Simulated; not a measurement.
# Zone-centre vibrations of BeSe

BeSe, cubic, space group F4̄3m (No. 216), with a = 5.085 Å. Zone-centre modes computed with LDA by linear response on a 4 × 4 × 4 mesh of wavevectors (a plane-wave cutoff of 420 eV and 8 × 8 × 8 k-points). Each line is drawn with a width of 10 cm⁻¹, chosen for the plot; the lines are those of transverse modes, and the longitudinal ones of polar modes lie higher.

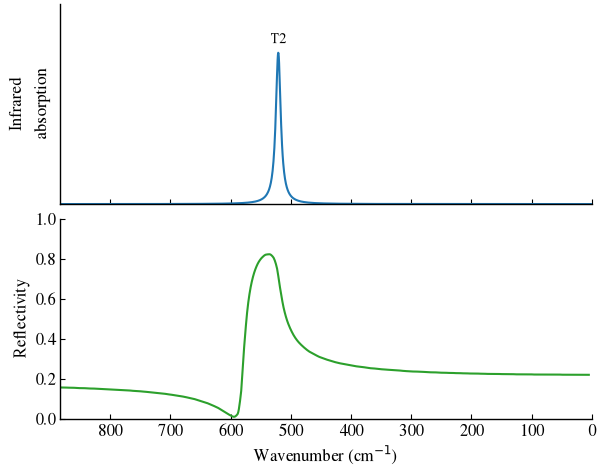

With two atoms in the primitive cell there are 3 optical modes. The two transverse ones lie at 520.7 cm⁻¹; the longitudinal one is lifted by its electric field. The vibrations raise the dielectric constant from 6.11 (electrons alone) to 7.62. By the Lyddane–Sachs–Teller relation the longitudinal partner of the single infrared mode then lies at 581 cm⁻¹. More than 80 % of the light is reflected from about 530 to 550 cm⁻¹: the reststrahlen band. The reflectivity treats each mode as an oscillator whose damping is assumed to be 2 % of its frequency.

Run time: 3.1 min on 2 threads of Arm Neoverse N1, shared host (DFPT phonons, LDA, BeSe, 2 atoms, k-mesh 8×8×8, cutoff 420 eV, q-mesh 4×4×4).
